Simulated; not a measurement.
NiO2: single-point calculation (part 1 of 2)

The run: single-point calculation of NiO2 (C2/m, 6 atoms in the cell). Method and program: DFT PBE+U, scalar-relativistic, plane waves, PAW, Ueff = 7.2 eV on Ni d, spin-polarised.

The structure derives from an entry of the Crystallography Open Database. It belongs to a series of runs on one base structure; here: coarse mesh, to find the state of the open shells. Figures and captions count atoms from 1; the log counts them from 0 in places.

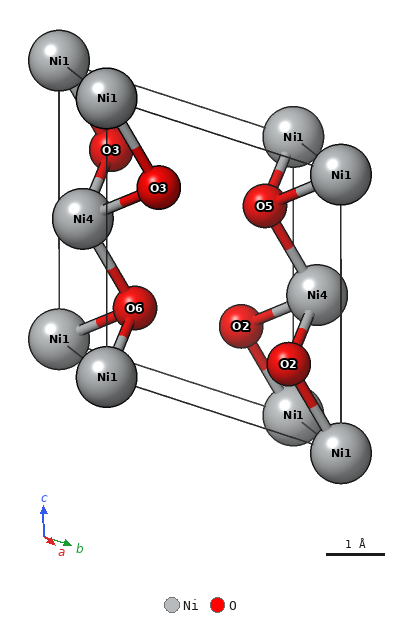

Fig. 1: The structure as given in the input (ball-and-stick view of the reduced cell, seen slightly off an axis; atoms are numbered from 1 in the order of the input).

**Key numbers**

- outcome: converged
- space group (tolerance 0.01 Å): C2/m (12)
- electrons treated: 60
- free energy: −13936.1237 eV
- Fermi energy: 7.587 eV
- gap on the k-point mesh: none (metallic)
- net moment of the cell: 0.00 μB
- integrated absolute moment: 4.28 μB
- pressure: 3.02 GPa
- largest force (length of the vector): 0.043 eV/Å
- hardware: 4 threads of AMD EPYC (Zen 3), 32 GiB of memory available, shared host
- wall time: 29 s (CPU time 1.8 min)
- peak memory: 0.67 GiB

**The input**
```yaml
crystal:
  lattice:
    - [2.506137649, -1.4475670752, -0.0027667097]
    - [0.8485565746, 1.4475670752, 4.2775901359]
    - [-3.3151621488, 0.0, 8.5607136912]
  atoms:
    - { symbol: Ni, position: [1.0, 1.0, 1.0], spin: 4.0 }
    - { symbol: O, position: [0.7405084987, 0.7405084987, 0.7410543442] }
    - { symbol: O, position: [0.2594915013, 0.2594915013, 0.2589456558] }
    - { symbol: Ni, position: [1.0, 1.0, 0.5], spin: 4.0 }
    - { symbol: O, position: [0.7405084987, 0.7405084987, 0.2410543442] }
    - { symbol: O, position: [0.2594915013, 0.2594915013, 0.7589456558] }
basis:
  ecutwfc: 420
  ecutrho_ratio: 4
kpoints:
  mp_grid: { grid: [6, 6, 3] }
hamiltonian:
  xc: pbe
  hubbard: { sites: [{ species: Ni, l: d, u_eff: 7.2 }] }
scf:
  occupations: { method: gaussian, width: 0.05 }
output:
  forces: true
  stress: true
  eigenvalues: true
  populations: true
  hubbard: { sites: [{ species: Ni, l: d }] }
magnetization:
  spin_polarized: true
```

Command:
```bash
dft run input.yaml --threads 4 --pin off --max-ram 9216MiB --backend cpu --events-out ev --progress --plain --runs-dir out
```

**Log**
```
Warning: where an SCF of this run starts from atoms to list the orders of its open shells, Ni (sites 0, 3, from 0) starts with 2.00 μB on its 3d shell, in the place of the 4.00 μB that the deck gives it: its open shells can hold no more by Hund's first rule. To start from spheres of the given moment, type scf.initial_density.shell_occupations: []
Ni: projections on atomic orbitals take those of the free atom [Ne] 3s2 3p6 3d8 4s2, of charge +0.00 (hamiltonian.pseudopotentials.projection_atoms); the dataset's partial waves leave at most 1.6e-6 of an orbital's norm unspanned inside its sphere
O: projections on atomic orbitals take those of the free atom [He] 2s2 2p4, of charge +0.00 (hamiltonian.pseudopotentials.projection_atoms); the dataset's partial waves leave at most 1.9e-8 of an orbital's norm unspanned inside its sphere
Engine: dft, x86_64-unknown-linux-gnu
Pseudopotentials: kind: paw
Pseudopotential: Ni, paw, valence charge 18, recommended cutoff 420 eV (normal), Ni.paw
Pseudopotential: O, paw, valence charge 6, recommended cutoff 420 eV (normal), O.paw
Functional definition: PBE
  parameter kappa = 0.804
  parameter beta = 0.06672455060314922
  exchange = pbe_x(kappa = kappa, mu = beta*pi^2/3)
  correlation = pbe_c(beta = beta)
Crystal: 6 atoms, lattice volume = 62.087 Å³
Basis set: ecut = 420 eV, 1207 PW (Γ), exchange–correlation on 40×64×128 points (8 copies of the dense FFT grid, shifted against one another)
Bands: 41, of which v1, the nominal top of the filled ones, is band 30 counted from 1 (29 counted from 0)
Symmetry: 4 space group operations
Space group: C2/m (ITA 12), of the structure as read, at distance tolerance 4.0e-5 Å
Magnetic group: BNS 12.58 (UNI 65), of the structure as read, at distance tolerance 4.0e-5 Å
k-points: 56 of 108
Non-local potential: Ni, projectors of the file, l = 0: 3, l = 1: 2, l = 2: 3, l = 3: 1
Non-local potential: O, projectors of the file, l = 0: 2, l = 1: 2, l = 2: 1
PAW form: soft (Blöchl's): semilocal exchange-correlation on the pseudo side does not see the compensation charge
PAW one-centre angular grid: Ni, 590 points (default); XC on 64 Gauss nodes
PAW one-centre angular grid: O, 110 points (default); XC on 64 Gauss nodes
Initial density: superposition of atomic densities (chi_scale 0.1, normalization cell, long waves kept (reshape's long-wave potential 0.12 eV rms))
Starting moments: Σ|m| = 8 μB on 2 of 6 sites
Initial wavefunctions: pseudopotential atomic-orbital guess
Functional: x = pbe(κ = 0.804, μ = 0.2195149727645171), c = pbe(β = 0.06672455060314922)
SCF iter   1: F=—  HF=-13933.506971 eV  |F-HF|=—  |Δ(HF+E_count)|=         —  Δρ=4.41e-1 (↑1.25e-1 ↓4.41e-1)  dr2=7.00e1  dr2_m=4.09e1  M=1.348 μB ∫|m|=1.570 μB  β_m=0.30  ethr=3.10e-3  ⟨swp⟩=6.2  Hψ=17515  notcnv=0  defer=24
preconditioner: auto → Kerker (q_TF=auto, 2.713 Å⁻¹)  [metal: Δε(μ)=0.012 eV  Ē_g=16.170 eV  σ=0.050 eV  W_gap=0.13  n_scr=26 (ndim 8)  ℏωp=31.3 eV  f_vac=0.058  D(μ)=4.02/eV (n_scr^D=40)]
spin=Collinear: Kerker preconditioning applied to the charge; magnetization (m = ρ↑ − ρ↓) channel mixes plain (no charge-response kernel on spin).
SCF iter   2: F=—  HF=-13931.286740 eV  |F-HF|=—  |Δ(HF+E_count)|=    2.22e0  Δρ=1.33e-1 (↑1.33e-1 ↓4.75e-2)  dr2=8.63e0  dr2_m=1.85e0  M=4.641 μB ∫|m|=4.661 μB  β_m=0.30  ethr=3.10e-3  ⟨swp⟩=3.6  Hψ=11090  notcnv=0  defer=618
SCF iter   3: F=—  HF=-13931.796056 eV  |F-HF|=—  |Δ(HF+E_count)|=   5.09e-1  Δρ=1.79e-1 (↑1.03e-1 ↓1.79e-1)  dr2=7.28e0  dr2_m=1.06e1  M=1.135 μB ∫|m|=2.994 μB  β_m=0.30  ethr=3.10e-3  ⟨swp⟩=2.8  Hψ=9118  notcnv=0  defer=583
SCF iter   4: F=—  HF=-13944.207289 eV  |F-HF|=—  |Δ(HF+E_count)|=    1.24e1  Δρ=3.44e-1 (↑1.56e-1 ↓3.44e-1)  dr2=1.07e2  dr2_m=9.94e0  M=8.000 μB ∫|m|=8.000 μB  β_m=1.00  ethr=3.10e-3  ⟨swp⟩=3.8  Hψ=10012  notcnv=0  defer=584
SCF iter   5: F=—  HF=-13929.742747 eV  |F-HF|=—  |Δ(HF+E_count)|=    1.45e1  Δρ=1.82e-1 (↑1.82e-1 ↓7.55e-2)  dr2=1.71e1  dr2_m=5.73e0  M=4.961 μB ∫|m|=5.200 μB  β_m=0.30  ethr=3.10e-3  ⟨swp⟩=3.3  Hψ=10304  notcnv=0  defer=527
SCF iter   6: F=—  HF=-13932.173817 eV  |F-HF|=—  |Δ(HF+E_count)|=    2.43e0  Δρ=1.49e-1 (↑1.49e-1 ↓7.42e-2)  dr2=1.05e1  dr2_m=4.66e0  M=4.000 μB ∫|m|=4.936 μB  β_m=0.30  ethr=3.10e-3  ⟨swp⟩=2.0  Hψ=7681  notcnv=0  defer=534
SCF iter   7: F=—  HF=-13932.198474 eV  |F-HF|=—  |Δ(HF+E_count)|=   2.47e-2  Δρ=9.46e-2 (↑9.46e-2 ↓5.34e-2)  dr2=1.40e0  dr2_m=2.95e0  M=3.910 μB ∫|m|=4.526 μB  β_m=0.30  ethr=3.10e-3  ⟨swp⟩=2.1  Hψ=6754  notcnv=0  defer=533
SCF iter   8: F=—  HF=-13932.798577 eV  |F-HF|=—  |Δ(HF+E_count)|=   6.00e-1  Δρ=1.08e-1 (↑6.91e-2 ↓1.08e-1)  dr2=1.25e0  dr2_m=4.19e0  M=2.910 μB ∫|m|=3.876 μB  β_m=0.30  ethr=2.34e-3  ⟨swp⟩=2.3  Hψ=6577  notcnv=0  defer=533
SCF iter   9: F=—  HF=-13933.152021 eV  |F-HF|=—  |Δ(HF+E_count)|=   3.53e-1  Δρ=6.29e-2 (↑5.13e-2 ↓6.29e-2)  dr2=1.28e-1  dr2_m=1.82e0  M=2.950 μB ∫|m|=4.005 μB  β_m=0.30  ethr=2.09e-3  ⟨swp⟩=2.0  Hψ=5310  notcnv=0  defer=533
SCF iter  10: F=—  HF=-13933.412545 eV  |F-HF|=—  |Δ(HF+E_count)|=   2.61e-1  Δρ=3.97e-2 (↑3.97e-2 ↓2.26e-2)  dr2=8.54e-1  dr2_m=2.82e-1  M=3.586 μB ∫|m|=4.245 μB  β_m=1.00  ethr=2.14e-4  ⟨swp⟩=2.9  Hψ=8856  notcnv=0  defer=543
SCF iter  11: F=—  HF=-13933.574906 eV  |F-HF|=—  |Δ(HF+E_count)|=   1.62e-1  Δρ=8.11e-2 (↑2.92e-2 ↓8.11e-2)  dr2=2.58e0  dr2_m=1.31e0  M=2.130 μB ∫|m|=3.676 μB  β_m=0.30  ethr=2.14e-4  ⟨swp⟩=3.0  Hψ=9111  notcnv=0  defer=543
SCF iter  12: F=—  HF=-13933.752035 eV  |F-HF|=—  |Δ(HF+E_count)|=   1.77e-1  Δρ=6.85e-2 (↑2.74e-2 ↓6.85e-2)  dr2=1.66e0  dr2_m=1.03e0  M=1.815 μB ∫|m|=3.663 μB  β_m=0.30  ethr=2.14e-4  ⟨swp⟩=2.4  Hψ=7382  notcnv=0  defer=573
Mixer restart at iter 12: flushing history
spin-set hold released at iteration 12 (site moments contracting): the magnetisation degrees of freedom join the quasi-Newton model from the next iteration; the mixer history was flushed
SCF iter  13: F=—  HF=-13933.927859 eV  |F-HF|=—  |Δ(HF+E_count)|=   1.76e-1  Δρ=4.75e-2 (↑3.43e-2 ↓4.75e-2)  dr2=2.20e-1  dr2_m=8.25e-1  M=1.481 μB ∫|m|=3.791 μB  β_m=0.63  ethr=2.14e-4  ⟨swp⟩=3.0  Hψ=9037  notcnv=0  defer=573
SCF iter  14: F=—  HF=-13935.199895 eV  |F-HF|=—  |Δ(HF+E_count)|=    1.27e0  Δρ=7.54e-2 (↑3.56e-2 ↓7.54e-2)  dr2=1.81e0  dr2_m=1.35e0  M=0.000 μB ∫|m|=3.939 μB  β_m=0.81  ethr=2.14e-4  ⟨swp⟩=2.5  Hψ=9151  notcnv=0  defer=582  recentre
SCF iter  15: F=—  HF=-13934.425015 eV  |F-HF|=—  |Δ(HF+E_count)|=   7.75e-1  Δρ=1.02e-1 (↑3.89e-2 ↓1.02e-1)  dr2=4.26e0  dr2_m=2.01e0  M=0.689 μB ∫|m|=3.514 μB  β_m=0.35  ethr=2.14e-4  ⟨swp⟩=2.8  Hψ=8194  notcnv=0  defer=582
SCF iter  16: F=—  HF=-13935.239609 eV  |F-HF|=—  |Δ(HF+E_count)|=   8.15e-1  Δρ=8.22e-2 (↑3.26e-2 ↓8.22e-2)  dr2=2.85e0  dr2_m=1.33e0  M=0.000 μB ∫|m|=4.362 μB  β_m=0.95  ethr=2.14e-4  ⟨swp⟩=3.0  Hψ=9074  notcnv=0  defer=628
SCF iter  17: F=—  HF=-13936.131427 eV  |F-HF|=—  |Δ(HF+E_count)|=   8.92e-1  Δρ=3.62e-2 (↑1.64e-2 ↓3.62e-2)  dr2=1.10e0  dr2_m=8.73e-2  M=0.000 μB ∫|m|=4.531 μB  β_m=0.83  ethr=2.14e-4  ⟨swp⟩=2.7  Hψ=8812  notcnv=0  defer=628
SCF iter  18: F=—  HF=-13935.944566 eV  |F-HF|=—  |Δ(HF+E_count)|=   1.87e-1  Δρ=3.37e-2 (↑1.13e-2 ↓3.37e-2)  dr2=4.92e-1  dr2_m=2.05e-1  M=0.000 μB ∫|m|=4.328 μB  β_m=0.92  ethr=2.14e-4  ⟨swp⟩=2.3  Hψ=7408  notcnv=0  defer=717
SCF iter  19: F=—  HF=-13936.071919 eV  |F-HF|=—  |Δ(HF+E_count)|=   1.27e-1  Δρ=1.53e-2 (↑4.89e-3 ↓1.53e-2)  dr2=8.86e-2  dr2_m=4.49e-2  M=0.000 μB ∫|m|=4.340 μB  β_m=0.96  ethr=2.14e-4  ⟨swp⟩=2.0  Hψ=5310  notcnv=0  defer=717
SCF iter  20: F=—  HF=-13936.119777 eV  |F-HF|=—  |Δ(HF+E_count)|=   4.79e-2  Δρ=3.10e-3 (↑1.91e-3 ↓3.10e-3)  dr2=9.36e-4  dr2_m=2.87e-3  M=0.000 μB ∫|m|=4.366 μB  β_m=0.98  ethr=1.48e-4  ⟨swp⟩=2.0  Hψ=5477  notcnv=0  defer=733
SCF iter  21: F=—  HF=-13936.113218 eV  |F-HF|=—  |Δ(HF+E_count)|=   6.56e-3  Δρ=7.73e-3 (↑4.16e-3 ↓7.73e-3)  dr2=2.06e-2  dr2_m=1.50e-2  M=0.000 μB ∫|m|=4.265 μB  β_m=0.98  ethr=1.56e-6  ⟨swp⟩=2.6  Hψ=8457  notcnv=0  defer=733
SCF iter  22: F=—  HF=-13936.122845 eV  |F-HF|=—  |Δ(HF+E_count)|=   9.63e-3  Δρ=2.26e-3 (↑9.45e-4 ↓2.26e-3)  dr2=2.10e-3  dr2_m=1.03e-3  M=0.000 μB ∫|m|=4.297 μB  β_m=0.95  ethr=1.56e-6  ⟨swp⟩=2.0  Hψ=6696  notcnv=0  defer=733
SCF iter  23: F=—  HF=-13936.123627 eV  |F-HF|=—  |Δ(HF+E_count)|=   7.82e-4  Δρ=2.61e-4 (↑1.77e-4 ↓2.61e-4)  dr2=7.76e-6  dr2_m=2.30e-5  M=0.000 μB ∫|m|=4.300 μB  β_m=0.97  ethr=1.56e-6  ⟨swp⟩=2.1  Hψ=5349  notcnv=0  defer=733
SCF iter  24: F=—  HF=-13936.123667 eV  |F-HF|=—  |Δ(HF+E_count)|=   4.01e-5  Δρ=1.73e-4 (↑1.73e-4 ↓4.21e-5)  dr2=2.09e-5  dr2_m=2.71e-6  M=0.000 μB ∫|m|=4.291 μB  β_m=0.99  ethr=1.29e-8  ⟨swp⟩=2.7  Hψ=7635  notcnv=0  defer=733
SCF iter  25: F=—  HF=-13936.123671 eV  |F-HF|=—  |Δ(HF+E_count)|=   3.53e-6  Δρ=1.04e-4 (↑8.80e-5 ↓1.04e-4)  dr2=1.57e-5  dr2_m=1.87e-7  M=0.000 μB ∫|m|=4.287 μB  β_m=0.90  ethr=1.29e-8  ⟨swp⟩=2.0  Hψ=6882  notcnv=0  defer=733
SCF iter  26: F=—  HF=-13936.123670 eV  |F-HF|=—  |Δ(HF+E_count)|=   1.09e-6  Δρ=4.84e-5 (↑3.31e-5 ↓4.84e-5)  dr2=2.94e-6  dr2_m=6.61e-8  M=0.000 μB ∫|m|=4.286 μB  β_m=0.95  ethr=1.29e-8  ⟨swp⟩=2.0  Hψ=5771  notcnv=0  defer=733
SCF iter  27: F=—  HF=-13936.123669 eV  |F-HF|=—  |Δ(HF+E_count)|=   1.40e-7  Δρ=1.50e-5 (↑1.20e-5 ↓1.50e-5)  dr2=3.07e-7  dr2_m=3.35e-9  M=0.000 μB ∫|m|=4.285 μB  β_m=0.82  ethr=4.90e-9  ⟨swp⟩=1.5  Hψ=4250  notcnv=0  defer=733
SCF iter  28: F=-13936.123669 eV  HF=-13936.123669 eV  |F-HF|=4.37e-10  |Δ(HF+E_count)|=   3.27e-8  Δρ=1.20e-6 (↑1.10e-6 ↓1.20e-6)  dr2=2.46e-9  dr2_m=2.86e-10  M=0.000 μB ∫|m|=4.285 μB  ethr=1.67e-10  ⟨swp⟩=9.2  Hψ=23580  notcnv=0
SCF 1 converged in 28 iterations: F = -13936.123669 eV  dr2 = 2.46e-9
  greatest PAW one-centre occupation: 1.000 electrons in one spin orbital (limit 2), on the Ni atom at site 3 (counted from 0), in its partial waves of l = 1
Symmetry: 1 space group operations
k-points: 56 of 108 (time reversal used)
Starting moments: Σ|m| = 4 μB on 2 of 6 sites
```
